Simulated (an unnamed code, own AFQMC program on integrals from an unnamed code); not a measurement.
**BNH (quartet): quantum Monte Carlo beside coupled cluster at distance B1–N2 = 1.634 Å, cc-pVDZ**

How near does AFQMC come to the top of the ladder for BNH (quartet)?

Method: cc-pVDZ, frozen cores; program: unnamed code, Gaussian basis, and an in-house AFQMC program on its integrals; all values are calculated.

The runs, in order: PBE (unrestricted); r2SCAN (unrestricted); PBE0 (unrestricted); B3LYP (unrestricted); wB97M-V (unrestricted); B2PLYP (unrestricted); CCSD(T) on UHF; CCSDT(Q) on UHF; Phaseless AFQMC, single-determinant trial on UHF; Free-projection AFQMC, CISD trial on UHF.

5 further runs of the same task are left out: 5 that didn't finish.

### 1 The system

The geometry derives from a PBE0/def2-TZVP stationary point (not a proven minimum). One bond is set to the value named and the two fragments are kept rigid.

3 atoms, charge 0, spin multiplicity 4.

Atoms are counted from 1 here; the program's logs count them from 0.

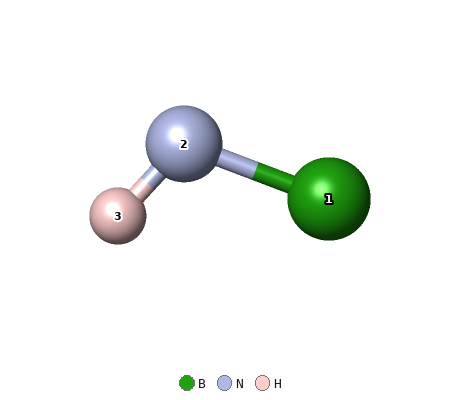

The geometry (boron green, nitrogen light blue, hydrogen pink); atoms are numbered from 1 in the order of the file.

### 2 PBE (unrestricted)

Input file in.yaml:

```yaml
crystal:
  periodic: [false, false, false]
  atoms:
    - {symbol: B, position_ang: [0.000000, 0.092984, 0.961101]}
    - {symbol: N, position_ang: [0.000000, -0.127145, -0.658004]}
    - {symbol: H, position_ang: [0.000000, 0.769517, -1.164746]}
basis:
  gaussian: {orbitals: cc-pVDZ}
magnetization: {spin_polarized: true, initial_magnetization: 3}
hamiltonian: {xc: {name: PBE}}
output: {orbitals: {seedname: orbitals}}
```

Command:

```
$ dft run in.yaml --threads 1 --pin off --events-out ev --progress --plain --max-ram 1382MiB
```

The log of the run:

```text
Functional definition: PBE
  name "PBE"
  cite "Perdew, Burke & Ernzerhof, Phys. Rev. Lett. 77, 3865 (1996) doi:10.1103/PhysRevLett.77.3865"
  parent pbe
  parameter kappa = 0.804
  parameter beta = 0.06672455060314922
  exchange = pbe_x(kappa = kappa, mu = beta*pi^2/3)
  correlation = pbe_c(beta = beta)
410 factors; their error is unknown
mean field evaluation 1: about -2170.3939 eV, gradient 2.1e1 eV
mean field evaluation 2: about -2153.4284 eV, gradient 5.5e1 eV
mean field evaluation 4: about -2172.4904 eV, gradient 1.9e0 eV
mean field evaluation 8: about -2172.4932 eV, gradient 1.6e-2 eV
mean field evaluation 16: about -2172.4932 eV, gradient 6.0e-6 eV
mean field evaluation 32: about -2171.4065 eV, gradient 2.7e-5 eV
mean field -2172.49321833 eV, -79.8376532050 hartree, gradient 9.2e-6 eV, S^2 3.752585; 9 other end points of the search recorded, 0 dependent functions left out
reference -2172.49324642 eV, -79.8376542371 hartree; 8, 5 occupied and 25, 28 virtual orbitals, 410 factors
Total energy: -2172.49324642 eV, -79.8376542371 hartree
```

Wall time 2 s (1 thread of Arm Neoverse V1, shared host).

From the report: ⟨S²⟩ of the determinant 3.753 (pure quartet: 3.75).

### 3 r2SCAN (unrestricted)

in.yaml: that of step 2 with these lines changed.

```diff
@@ -9,3 +9,2 @@
 magnetization: {spin_polarized: true, initial_magnetization: 3}
-hamiltonian: {xc: {name: PBE}}
-output: {orbitals: {seedname: orbitals}}
+hamiltonian: {xc: {name: r2SCAN}}
```

Launched as before.

The log of the run:

```text
Functional definition: r2SCAN
  name "r2SCAN"
  cite "Furness, Kaplan, Ning, Perdew & Sun, J. Phys. Chem. Lett. 11, 8208 (2020) doi:10.1021/acs.jpclett.0c02405"
  cite "Furness, Kaplan, Ning, Perdew & Sun, J. Phys. Chem. Lett. 11, 9248 (2020) doi:10.1021/acs.jpclett.0c03077"
  parent r2scan
  parameter k0 = 0.174
  parameter k1 = 0.065
  parameter a1 = 4.9479
  exchange = r2scan_x(k0 = k0, k1 = k1, a1 = a1)
  correlation = r2scan_c
410 factors; their error is unknown
mean field evaluation 1: about -2172.7536 eV, gradient 1.9e1 eV
mean field evaluation 2: about -2165.2328 eV, gradient 4.0e1 eV
mean field evaluation 4: about -2174.3962 eV, gradient 1.2e0 eV
mean field evaluation 8: about -2174.3840 eV, gradient 1.1e-2 eV
mean field evaluation 16: about -2174.3827 eV, gradient 2.5e-1 eV
mean field evaluation 32: about -2174.3841 eV, gradient 1.2e-5 eV
mean field evaluation 64: about -2174.3269 eV, gradient 1.7e0 eV
mean field -2174.38409667 eV, -79.9071417022 hartree, gradient 2.1e-6 eV, S^2 3.755802; 9 other end points of the search recorded, 0 dependent functions left out
reference -2174.38410519 eV, -79.9071420152 hartree; 8, 5 occupied and 25, 28 virtual orbitals, 410 factors
Total energy: -2174.38410519 eV, -79.9071420152 hartree
```

It took 5.5 s on 1 thread of Arm Neoverse V1, shared host.

From the report: ⟨S²⟩ of the determinant 3.756 (pure quartet: 3.75).

### 4 PBE0 (unrestricted)

in.yaml: that of step 3 with these lines changed.

```diff
@@ -9,2 +9,3 @@
 magnetization: {spin_polarized: true, initial_magnetization: 3}
-hamiltonian: {xc: {name: r2SCAN}}
+hamiltonian: {xc: {name: PBE0}}
+output: {orbitals: {seedname: orbitals}}
```

Same command.

The log of the run:

```text
Functional definition: PBE0
  name "PBE0"
  cite "Adamo & Barone, J. Chem. Phys. 110, 6158 (1999) doi:10.1063/1.478522"
  cite "Perdew, Burke & Ernzerhof, Phys. Rev. Lett. 77, 3865 (1996) doi:10.1103/PhysRevLett.77.3865"
  parent pbe
  parameter a = 0.25
  parameter kappa = 0.804
  parameter beta = 0.06672455060314922
  exchange = (1 - a)*pbe_x(kappa = kappa, mu = beta*pi^2/3) + a*exact_x
  correlation = pbe_c(beta = beta)
313 factors; integrals over basis functions are off by at most 1.1e-3 eV
mean field evaluation 1: about -2171.5513 eV, gradient 1.5e1 eV
mean field evaluation 2: about -2170.1189 eV, gradient 2.2e1 eV
mean field evaluation 4: about -2172.7443 eV, gradient 7.4e-1 eV
mean field evaluation 8: about -2172.7524 eV, gradient 2.0e-2 eV
mean field evaluation 16: about -2172.7524 eV, gradient 1.9e-5 eV
mean field -2172.75240376 eV, -79.8471780936 hartree, gradient 5.0e-6 eV, S^2 3.754263; 2 other end points of the search recorded, 0 dependent functions left out
reference -2172.75242481 eV, -79.8471788672 hartree; 8, 5 occupied and 25, 28 virtual orbitals, 313 factors
Total energy: -2172.75242481 eV, -79.8471788672 hartree
```

Run time: 0.81 s. Hardware: 1 thread of Arm Neoverse V1, shared host.

From the report: ⟨S²⟩ of the determinant 3.754 (pure quartet: 3.75).

### 5 B3LYP (unrestricted)

in.yaml: that of step 4 with these lines changed.

```diff
@@ -9,3 +9,2 @@
 magnetization: {spin_polarized: true, initial_magnetization: 3}
-hamiltonian: {xc: {name: PBE0}}
-output: {orbitals: {seedname: orbitals}}
+hamiltonian: {xc: {name: B3LYP}}
```

Same command.

The log of the run:

```text
Functional definition: B3LYP
  name "B3LYP"
  cite "Stephens, Devlin, Chabalowski & Frisch, J. Phys. Chem. 98, 11623 (1994) doi:10.1021/j100096a001"
  cite "Becke, Phys. Rev. A 38, 3098 (1988) doi:10.1103/PhysRevA.38.3098"
  cite "Lee, Yang & Parr, Phys. Rev. B 37, 785 (1988) doi:10.1103/PhysRevB.37.785"
  cite "Vosko, Wilk & Nusair, Can. J. Phys. 58, 1200 (1980) doi:10.1139/p80-159"
  parameter a0 = 0.2
  parameter ax = 0.72
  parameter ac = 0.81
  exchange = (1 - a0 - ax)*slater_x + ax*b88_x + a0*exact_x
  correlation = (1 - ac)*vwn_rpa_c + ac*lyp_c
313 factors; integrals over basis functions are off by at most 1.1e-3 eV
mean field evaluation 1: about -2173.9968 eV, gradient 1.8e1 eV
mean field evaluation 2: about -2170.2587 eV, gradient 3.1e1 eV
mean field evaluation 4: about -2175.4919 eV, gradient 7.9e-1 eV
mean field evaluation 8: about -2175.4980 eV, gradient 2.4e-2 eV
mean field evaluation 16: about -2175.4980 eV, gradient 1.9e-5 eV
mean field -2175.49800777 eV, -79.9480771800 hartree, gradient 4.6e-6 eV, S^2 3.754567; 2 other end points of the search recorded, 0 dependent functions left out
reference -2175.49818222 eV, -79.9480835909 hartree; 8, 5 occupied and 25, 28 virtual orbitals, 313 factors
Total energy: -2175.49818222 eV, -79.9480835909 hartree
```

Run time: 0.75 s. Hardware: 1 thread of Arm Neoverse V1, shared host.

From the report: ⟨S²⟩ of the determinant 3.755 (pure quartet: 3.75).

### 6 wB97M-V (unrestricted)

in.yaml: that of step 5 with these lines changed.

```diff
@@ -9,2 +9,3 @@
 magnetization: {spin_polarized: true, initial_magnetization: 3}
-hamiltonian: {xc: {name: B3LYP}}
+hamiltonian: {xc: {name: wB97M-V}}
+output: {orbitals: {seedname: orbitals}}
```

Launched as before.

The log of the run:

```text
Functional definition: wB97M-V
  name "wB97M-V"
  cite "Mardirossian & Head-Gordon, J. Chem. Phys. 144, 214110 (2016) doi:10.1063/1.4952647"
  cite "Becke, J. Chem. Phys. 107, 8554 (1997) doi:10.1063/1.475007"
  cite "Vydrov & Van Voorhis, J. Chem. Phys. 133, 244103 (2010) doi:10.1063/1.3521275"
  # Of w^i u^j: cxij and so on, Table III.
  parameter omega = 0.3/bohr
  parameter cx = 0.15
  parameter cx01 = 1.007
  parameter cx10 = 0.259
  parameter css00 = 0.443
  parameter css04 = -1.437
  parameter css10 = -4.535
  parameter css20 = -3.390
  parameter css43 = 4.278
  parameter cos00 = 1.000
  parameter cos10 = 1.358
  parameter cos20 = 2.924
  parameter cos21 = -8.812
  parameter cos60 = -1.390
  parameter cos61 = 9.142
  parameter b = 6.0
  parameter c = 0.01
  gx(w, u) = 1 - cx + cx01*u + cx10*w
  gss(w, u) = css00 + css04*u^4 + css10*w + css20*w^2 + css43*w^4*u^3
  gos(w, u) = cos00 + cos10*w + (cos20 + cos21*u)*w^2 + (cos60 + cos61*u)*w^6
  exchange = spin_sum(e_x_unif_sr(omega)*gx(b97_w, b97_u_x)) + cx*exact_x_sr(omega) + exact_x_lr(omega)
  correlation = spin_sum(e_c_pw_mod_same_spin*gss(b97_w, b97_u_same))
      + integral(e_c_pw_mod_opposite_spin*gos(b97_w_opposite, b97_u_opposite)) + vv10(b, c)
313 factors; integrals over basis functions are off by at most 1.1e-3 eV
96 factors; integrals over basis functions are off by at most 6.1e-6 eV
mean field evaluation 1: about -2173.4776 eV, gradient 1.1e1 eV
mean field evaluation 2: about -2173.8581 eV, gradient 8.7e0 eV
mean field evaluation 4: about -2174.3141 eV, gradient 8.3e-1 eV
mean field evaluation 8: about -2174.3545 eV, gradient 5.9e-2 eV
mean field evaluation 16: about -2174.3546 eV, gradient 6.6e-5 eV
mean field -2174.35464984 eV, -79.9060595510 hartree, gradient 3.3e-6 eV, S^2 3.754106; 2 other end points of the search recorded, 0 dependent functions left out
reference -2174.35467672 eV, -79.9060605391 hartree; 8, 5 occupied and 25, 28 virtual orbitals, 313 factors
Total energy: -2174.35467672 eV, -79.9060605391 hartree
```

Wall time 2.6 s (1 thread of Arm Neoverse V1, shared host).

From the report: ⟨S²⟩ of the determinant 3.754 (pure quartet: 3.75).

### 7 B2PLYP (unrestricted)

in.yaml: that of step 6 with these lines changed.

```diff
@@ -9,3 +9,3 @@
 magnetization: {spin_polarized: true, initial_magnetization: 3}
-hamiltonian: {xc: {name: wB97M-V}}
-output: {orbitals: {seedname: orbitals}}
+hamiltonian: {xc: {name: B2PLYP}}
+correlation: {electrons: outside_noble_gas}
```

The command is unchanged.

The log of the run:

```text
Functional definition: B2PLYP
  name "B2PLYP"
  cite "Grimme, J. Chem. Phys. 124, 034108 (2006) doi:10.1063/1.2148954"
  cite "Becke, Phys. Rev. A 38, 3098 (1988) doi:10.1103/PhysRevA.38.3098"
  cite "Lee, Yang & Parr, Phys. Rev. B 37, 785 (1988) doi:10.1103/PhysRevB.37.785"
  parameter a = 0.53
  parameter c = 0.27
  exchange = (1 - a)*b88_x + a*exact_x
  correlation = (1 - c)*lyp_c + c*(mp2_os + mp2_ss)
313 factors; integrals over basis functions are off by at most 1.1e-3 eV
mean field evaluation 1: about -2170.6371 eV, gradient 1.1e1 eV
mean field evaluation 2: about -2170.6370 eV, gradient 1.1e1 eV
mean field evaluation 4: about -2171.4857 eV, gradient 2.5e0 eV
mean field evaluation 8: about -2171.5861 eV, gradient 1.7e-1 eV
mean field evaluation 16: about -2171.5873 eV, gradient 3.7e-5 eV
mean field evaluation 32: about -2171.5862 eV, gradient 7.1e-2 eV
mean field -2171.58732183 eV, -79.8043621224 hartree, gradient 4.2e-6 eV, S^2 3.757985; 4 other end points of the search recorded, 0 dependent functions left out
2 core orbitals not correlated: weight in the atoms' cores, before any rotation towards them, 1.000 or more for the frozen orbitals, at most 0.000 for the correlated occupied ones
reference -2171.58743257 eV, -79.8043661921 hartree; 6, 3 occupied and 25, 28 virtual orbitals, 313 factors
second order -5.80011602 eV of doubles, -0.00000000 eV of singles
Total energy: -2173.15346389 eV, -79.8619167818 hartree
```

It took 1.3 s on 1 thread of Arm Neoverse V1, shared host.

From the report: ⟨S²⟩ of the determinant 3.758 (pure quartet: 3.75).

(Continued in part 2 of 2.)
